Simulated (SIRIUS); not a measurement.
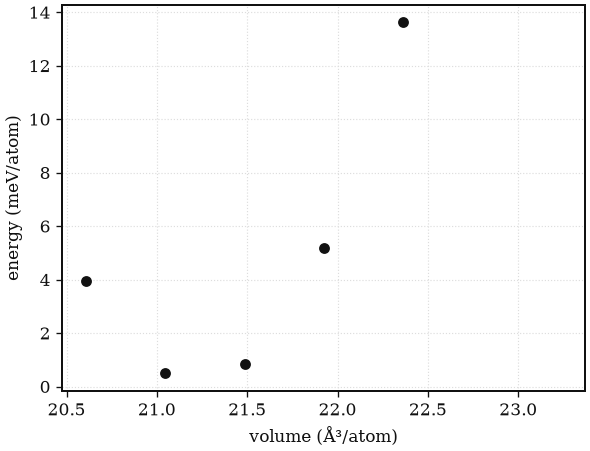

The plot gives the computed energy against volume for ScCd, space group Pm-3m (No. 221).

Cell as given: a = 3.526 Å, b = 3.526 Å, c = 3.526 Å, α = 90.00°, β = 90.00°, γ = 90.00°; 2 atoms.

How it was computed, with SIRIUS 7.12.0: all-electron LAPW DFT, collinear spins; energies at scaled volumes of the given cell, shape and fractions fixed, counted from the fit's minimum, third-order Birch-Murnaghan fit. Level: WC, collinear spin.

- k mesh: 5×5×5
- occupations: Fermi–Dirac
- smearing width: 0.1 eV
- potentials: all electron FP LAPW
- program settings: basis apw+lo rich, gk cutoff 3.67 1/bohr, pw cutoff 20 1/bohr

The points at volume 22.80 Å³/atom and 23.24 Å³/atom are left out of the plot. What values does the calculation give there?

| volume (Å³/atom) | energy (meV/atom) |
| --- | --- |
| 22.80 | 25.04 |
| 23.24 | 38.87 |

Limits of the calculation: coarse k mesh.

Run time: the WC equation of state behind this (2 atoms in its input) took 8 min (wall time) on one thread of Arm Neoverse V2. The host was shared with other jobs.
